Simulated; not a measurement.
**Ti6ClO12: geometry relaxation (part 1 of 5)**

- system: Ti6ClO12 (slab, 19 atoms in the cell)
- method: DFT PBE+D3(BJ), scalar-relativistic, plane waves, PAW, spin-polarised

The structure derives from an entry of the Crystallography Open Database. The input holds or restrains some coordinates.

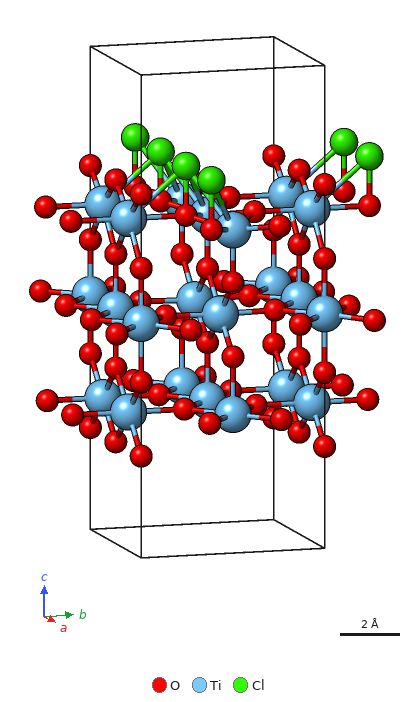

Figure 1. The input geometry (ball-and-stick view of the 2 × 1 repeat of the cell, with the vacuum cut short, seen slightly off an axis; bonded neighbours outside the cell are drawn too). An atom can appear more than once, as a periodic image.

## Summary

- outcome: converged under the restraints of the input
- electrons treated: 151
- free energy: −22911.9080 eV
- work function, top face: 8.36 eV
- work function, bottom face: 6.85 eV
- Fermi energy: −1.302 eV
- gap on the k-point mesh: none (metallic)
- net moment of the cell: 0.33 μB
- integrated absolute moment: 0.39 μB
- final volume: 540.36 Å³
- work function (upper face): 8.36 eV
- largest force (length of the vector) at the end, held atoms and coordinates included: 2.902 eV/Å
- hardware: 4 threads of Intel Xeon (Granite Rapids), 32 GiB of memory available, shared host
- wall time: 18 min (CPU time 72 min)
- peak memory: 2.3 GiB

Warnings of the run: the exchange-correlation potential is rough where the density is thin.

## Input
```yaml
crystal:
  lattice:
    - [2.9542647319, 0.0, 0.0]
    - [0.0, 6.5169289198, 0.0]
    - [0.0, 0.0, 28.0666474744]
  atoms:
    - { symbol: O, position: [0.0, 0.0, 0.3028505634] }
    - { symbol: Ti, position: [0.0, 0.5, 0.348273134] }
    - { symbol: Ti, position: [0.5, 0.0, 0.348273134] }
    - { symbol: O, position: [0.5, 0.3043772929, 0.348273134] }
    - { symbol: O, position: [0.5, 0.6956227071, 0.348273134] }
    - { symbol: O, position: [0.0, 0.0, 0.3936957046] }
    - { symbol: O, position: [0.0, 0.5, 0.4189479513] }
    - { symbol: Ti, position: [0.0, 0.0, 0.466050502] }
    - { symbol: Ti, position: [0.5, 0.5, 0.4626308303] }
    - { symbol: O, position: [0.5, 0.7978692218, 0.464092822] }
    - { symbol: O, position: [0.5, 0.2021307782, 0.464092822] }
    - { symbol: O, position: [0.0, 0.5, 0.5099799797] }
    - { symbol: O, position: [0.0, 0.0, 0.5336369368] }
    - { symbol: Ti, position: [0.0, 0.5, 0.5749904255] }
    - { symbol: Ti, position: [0.5, 0.0, 0.5862077428] }
    - { symbol: O, position: [0.5, 0.3134592336, 0.5862939988] }
    - { symbol: O, position: [0.5, 0.6865407664, 0.5862939988] }
    - { symbol: O, position: [0.0, 0.0, 0.6247544904] }
    - { symbol: Cl, position: [0.5, 0.3134592336, 0.6468447668], spin: 1.0 }
basis:
  ecutwfc: 420
kpoints:
  mp_grid: { grid: [9, 4, 1] }
hamiltonian:
  xc: pbe
  dispersion: d3bj
scf:
  occupations: { method: gaussian, width: 0.05 }
output:
  forces: true
  eigenvalues: true
  populations: true
  write_density: true
  write_potential: true
  elf: true
  volumetric_format: npy
magnetization:
  spin_polarized: true
relax:
  adjacent_minimum: "off"
  f_tol: 0.03
  max_steps: 70
  constraints: [{ sites: [0, 1, 2, 3, 4, 5, 6] }]
efield:
  axis: 3
  dipole_correction: true
```

Run as:
```bash
dft run input.yaml --threads 4 --pin off --max-ram 10240MiB --backend cpu --events-out ev --progress --plain --runs-dir out
```

## Log
```
Engine: dft, x86_64-unknown-linux-gnu
Pseudopotentials: kind: paw
Pseudopotential: O, paw, valence charge 6, recommended cutoff 420 eV (normal), O.paw
Pseudopotential: Ti, paw, valence charge 12, recommended cutoff 420 eV (normal), Ti.paw
Pseudopotential: Cl, paw, valence charge 7, recommended cutoff 420 eV (normal), Cl.paw
Functional definition: PBE
  parameter kappa = 0.804
  parameter beta = 0.06672455060314922
  exchange = pbe_x(kappa = kappa, mu = beta*pi^2/3)
  correlation = pbe_c(beta = beta)
Crystal: 19 atoms, lattice volume = 540.360 Å³
Basis set: ecut = 420 eV, 10473 PW (Γ), exchange–correlation on 40×90×384 points (8 copies of the dense FFT grid, shifted against one another)
Bands: 95, of which v1, the nominal top of the filled ones, is band 76 counted from 1 (75 counted from 0)
Symmetry: 2 space group operations
k-points: 15 of 36 (time reversal used)
Non-local potential: O, projectors of the file, l = 0: 2, l = 1: 2, l = 2: 1
Non-local potential: Ti, projectors of the file, l = 0: 3, l = 1: 2, l = 2: 3, l = 3: 1
Non-local potential: Cl, projectors of the file, l = 0: 2, l = 1: 2, l = 2: 2
PAW form: soft (Blöchl's): semilocal exchange-correlation on the pseudo side does not see the compensation charge
PAW one-centre angular grid: O, 110 points (default); XC on 64 Gauss nodes
PAW one-centre angular grid: Ti, 590 points (default); XC on 64 Gauss nodes
PAW one-centre angular grid: Cl, 110 points (default); XC on 64 Gauss nodes
Initial density: superposition of atomic densities (neutral atoms: chi_scale 0, normalization atom)
Starting moments: Σ|m| = 1 μB on 1 of 19 sites
Initial wavefunctions: pseudopotential atomic-orbital guess
Functional: x = pbe(κ = 0.804, μ = 0.2195149727645171), c = pbe(β = 0.06672455060314922)
SCF iter   1: F=—  HF=-22937.393387 eV  |F-HF|=—  |Δ(HF+E_count)|=         —  Δρ=7.09e-2 (↑7.09e-2 ↓7.08e-2)  dr2=1.17e2  dr2_m=1.15e-1  M=0.783 μB ∫|m|=0.794 μB  β_m=1.00  ethr=3.10e-3  p=0.000 e·Å  D=2.61e-7 V/Å  ΔV_dip=-0.00 eV  dr2_dipole=1.73e-1  V_vac-E_F(+/−)=6.16/6.16 eV  ⟨swp⟩=7.0  Hψ=11639  notcnv=0
Mixer restart at iter 1: flushing history
efield: sawtooth ramp at fractional position 0.9248 (placed from the atoms, in the widest stretch of the axis that holds none; the zero of the levels goes with the place), width 0.1000; the density the first Hamiltonian is built on has a dipole p = 0.000 e·Å; the dipole correction subtracts the counter field D = 2.61e-7 V/Å, which shifts the + side's vacuum level by -0.00 eV against the − side's; the planar-averaged density in the ramp window peaks in size at 1.4e-6 e/Å³
preconditioner: auto → LDOS  [metal: Δε(μ)=0.038 eV  Ē_g=12.711 eV  σ=0.050 eV  W_gap=0.36  n_scr=80 (ndim 8)  ℏωp=16.2 eV  f_vac=0.582  D(μ)=3.93/eV (n_scr^D=20)]
spin=Collinear: LDOS preconditioning applied to the charge; magnetization (m = ρ↑ − ρ↓) channel mixes plain (no charge-response kernel on spin).
SCF iter   2: F=—  HF=-22912.443313 eV  |F-HF|=—  |Δ(HF+E_count)|=    2.50e1  Δρ=3.12e-2 (↑3.12e-2 ↓3.11e-2)  dr2=2.65e1  dr2_m=4.00e-2  M=0.781 μB ∫|m|=0.793 μB  β_m=0.30  ethr=3.10e-3  p=0.146 e·Å  D=4.90e-2 V/Å  ΔV_dip=-1.38 eV  dr2_dipole=2.76e-4  V_vac-E_F(+/−)=6.51/7.88 eV  ⟨swp⟩=4.0  Hψ=7493  notcnv=0  defer=368
density mixer auto → msr1: a metal under ldos (density of states about μ 1.12 of a free-electron gas's, 80 screened modes)
SCF iter   3: F=—  HF=-22910.576864 eV  |F-HF|=—  |Δ(HF+E_count)|=    1.87e0  Δρ=1.96e-2 (↑1.96e-2 ↓1.96e-2)  dr2=1.03e1  dr2_m=2.33e-2  M=0.714 μB ∫|m|=0.731 μB  β_m=0.27  ethr=3.10e-3  p=-0.085 e·Å  D=-2.84e-2 V/Å  ΔV_dip=0.80 eV  dr2_dipole=7.23e-1  V_vac-E_F(+/−)=6.10/5.31 eV  ⟨swp⟩=3.5  Hψ=5429  notcnv=0  defer=328
SCF iter   4: F=—  HF=-22909.095584 eV  |F-HF|=—  |Δ(HF+E_count)|=    1.48e0  Δρ=1.07e-2 (↑1.07e-2 ↓1.05e-2)  dr2=2.42e0  dr2_m=2.36e-2  M=0.751 μB ∫|m|=0.771 μB  β_m=0.40  ethr=3.10e-3  p=0.025 e·Å  D=8.26e-3 V/Å  ΔV_dip=-0.23 eV  dr2_dipole=2.20e-1  V_vac-E_F(+/−)=5.98/6.21 eV  ⟨swp⟩=2.0  Hψ=4745  notcnv=0  defer=350
SCF iter   5: F=—  HF=-22908.988805 eV  |F-HF|=—  |Δ(HF+E_count)|=   1.07e-1  Δρ=6.67e-3 (↑6.67e-3 ↓6.13e-3)  dr2=1.19e0  dr2_m=1.46e-2  M=0.852 μB ∫|m|=0.885 μB  β_m=0.39  ethr=1.60e-3  p=0.065 e·Å  D=2.16e-2 V/Å  ΔV_dip=-0.61 eV  dr2_dipole=9.05e-2  V_vac-E_F(+/−)=5.63/6.24 eV  ⟨swp⟩=2.0  Hψ=3748  notcnv=0  defer=353
SCF iter   6: F=—  HF=-22908.931912 eV  |F-HF|=—  |Δ(HF+E_count)|=   5.69e-2  Δρ=3.54e-3 (↑3.54e-3 ↓2.87e-3)  dr2=3.76e-1  dr2_m=5.56e-3  M=0.922 μB ∫|m|=0.964 μB  β_m=0.41  ethr=7.88e-4  p=0.087 e·Å  D=2.90e-2 V/Å  ΔV_dip=-0.81 eV  dr2_dipole=1.18e-2  V_vac-E_F(+/−)=5.35/6.16 eV  ⟨swp⟩=2.5  Hψ=3946  notcnv=0  defer=336
SCF iter   7: F=—  HF=-22908.923048 eV  |F-HF|=—  |Δ(HF+E_count)|=         —  Δρ=2.63e-3 (↑2.63e-3 ↓2.07e-3)  dr2=1.26e-1  dr2_m=3.35e-3  M=0.969 μB ∫|m|=1.023 μB  β_m=0.41  ethr=2.49e-4  p=0.084 e·Å  D=2.81e-2 V/Å  ΔV_dip=-0.79 eV  dr2_dipole=6.83e-3  V_vac-E_F(+/−)=5.12/5.90 eV  ⟨swp⟩=2.4  Hψ=4587  notcnv=0  defer=333
SCF iter   8: F=—  HF=-22908.915322 eV  |F-HF|=—  |Δ(HF+E_count)|=         —  Δρ=1.60e-3 (↑1.60e-3 ↓1.04e-3)  dr2=2.75e-2  dr2_m=2.68e-3  M=0.997 μB ∫|m|=1.065 μB  β_m=0.41  ethr=8.35e-5  p=0.103 e·Å  D=3.46e-2 V/Å  ΔV_dip=-0.97 eV  dr2_dipole=2.14e-3  V_vac-E_F(+/−)=4.99/5.96 eV  ⟨swp⟩=2.0  Hψ=4268  notcnv=0  defer=333
SCF iter   9: F=—  HF=-22908.915308 eV  |F-HF|=—  |Δ(HF+E_count)|=   1.39e-5  Δρ=1.13e-3 (↑1.13e-3 ↓7.48e-4)  dr2=1.06e-2  dr2_m=1.45e-3  M=0.998 μB ∫|m|=1.073 μB  β_m=0.54  ethr=1.82e-5  p=0.114 e·Å  D=3.80e-2 V/Å  ΔV_dip=-1.07 eV  dr2_dipole=5.27e-4  V_vac-E_F(+/−)=4.90/5.96 eV  ⟨swp⟩=2.0  Hψ=4120  notcnv=0  defer=333
SCF iter  10: F=—  HF=-22908.916034 eV  |F-HF|=—  |Δ(HF+E_count)|=         —  Δρ=7.06e-4 (↑7.06e-4 ↓6.09e-4)  dr2=8.60e-3  dr2_m=3.05e-4  M=0.999 μB ∫|m|=1.081 μB  β_m=0.54  ethr=7.05e-6  p=0.122 e·Å  D=4.08e-2 V/Å  ΔV_dip=-1.15 eV  dr2_dipole=3.99e-4  V_vac-E_F(+/−)=4.83/5.98 eV  ⟨swp⟩=2.1  Hψ=4426  notcnv=0  defer=333
SCF iter  11: F=—  HF=-22908.918143 eV  |F-HF|=—  |Δ(HF+E_count)|=   2.11e-3  Δρ=2.22e-4 (↑2.22e-4 ↓1.36e-4)  dr2=4.74e-4  dr2_m=5.73e-5  M=1.000 μB ∫|m|=1.087 μB  β_m=0.55  ethr=5.70e-6  p=0.130 e·Å  D=4.34e-2 V/Å  ΔV_dip=-1.22 eV  dr2_dipole=1.71e-6  V_vac-E_F(+/−)=4.77/5.98 eV  ⟨swp⟩=2.0  Hψ=4346  notcnv=0  defer=334
SCF iter  12: F=—  HF=-22908.918271 eV  |F-HF|=—  |Δ(HF+E_count)|=   1.27e-4  Δρ=9.44e-5 (↑9.44e-5 ↓7.31e-5)  dr2=1.11e-4  dr2_m=1.15e-5  M=1.000 μB ∫|m|=1.087 μB  β_m=0.58  ethr=3.14e-7  p=0.130 e·Å  D=4.36e-2 V/Å  ΔV_dip=-1.22 eV  dr2_dipole=1.02e-5  V_vac-E_F(+/−)=4.76/5.99 eV  ⟨swp⟩=2.9  Hψ=4694  notcnv=0  defer=334
SCF iter  13: F=—  HF=-22908.918342 eV  |F-HF|=—  |Δ(HF+E_count)|=   7.16e-5  Δρ=5.71e-5 (↑5.71e-5 ↓5.38e-5)  dr2=7.17e-5  dr2_m=9.46e-7  M=1.000 μB ∫|m|=1.087 μB  β_m=0.48  ethr=7.33e-8  p=0.130 e·Å  D=4.34e-2 V/Å  ΔV_dip=-1.22 eV  dr2_dipole=1.10e-6  V_vac-E_F(+/−)=4.77/5.99 eV  ⟨swp⟩=2.4  Hψ=4534  notcnv=0  defer=334
SCF iter  14: F=—  HF=-22908.918363 eV  |F-HF|=—  |Δ(HF+E_count)|=   2.07e-5  Δρ=2.08e-5 (↑2.05e-5 ↓2.08e-5)  dr2=8.31e-6  dr2_m=2.90e-7  M=1.000 μB ∫|m|=1.087 μB  β_m=0.51  ethr=4.75e-8  p=0.129 e·Å  D=4.34e-2 V/Å  ΔV_dip=-1.22 eV  dr2_dipole=7.39e-7  V_vac-E_F(+/−)=4.77/5.99 eV  ⟨swp⟩=2.0  Hψ=4264  notcnv=0  defer=334
SCF iter  15: F=—  HF=-22908.918367 eV  |F-HF|=—  |Δ(HF+E_count)|=   3.98e-6  Δρ=1.65e-5 (↑1.65e-5 ↓1.08e-5)  dr2=3.08e-6  dr2_m=3.10e-7  M=1.000 μB ∫|m|=1.087 μB  β_m=0.56  ethr=5.50e-9  p=0.129 e·Å  D=4.33e-2 V/Å  ΔV_dip=-1.22 eV  dr2_dipole=1.79e-7  V_vac-E_F(+/−)=4.77/5.99 eV  ⟨swp⟩=19.8  Hψ=29500  notcnv=0
SCF iter  16: F=-22908.918371 eV  HF=-22908.918372 eV  |F-HF|=3.05e-7  |Δ(HF+E_count)|=   4.71e-6  Δρ=6.55e-6 (↑6.55e-6 ↓6.25e-6)  dr2=8.88e-7  dr2_m=1.88e-8  M=1.000 μB ∫|m|=1.087 μB  ethr=2.04e-9  p=0.129 e·Å  D=4.33e-2 V/Å  ΔV_dip=-1.22 eV  dr2_dipole=5.70e-9  V_vac-E_F(+/−)=4.77/5.99 eV  ⟨swp⟩=11.9  Hψ=22152  notcnv=0
SCF 1 converged in 16 iterations: F = -22908.918371 eV  dr2 = 8.88e-7
  greatest PAW one-centre occupation: 0.999 electrons in one spin orbital (limit 2), on the Ti atom at site 8 (counted from 0), in its partial waves of l = 0
relax step   1: F+E_penalty+E_count = -22908.91837145 eV  Δ(F+E_penalty+E_count) = +0.000e0 eV  max|allowed force component| = 6.056e0 eV/Å  Δτ_max = 0.0000 Å  (16 SCF iters, dr2 threshold 2.25e-5 eV, accepted)
Initial density: handed on by an earlier stage of this run
Starting moments: Σ|m| = 1 μB on 1 of 19 sites; this step starts from the density that it was given
Initial wavefunctions: those handed on with the density
iter 1 solved again at ethr=9.57e-4 eV; its pass at ethr=3.10e-3 eV (dr2=1.44e0 eV) is discarded
```
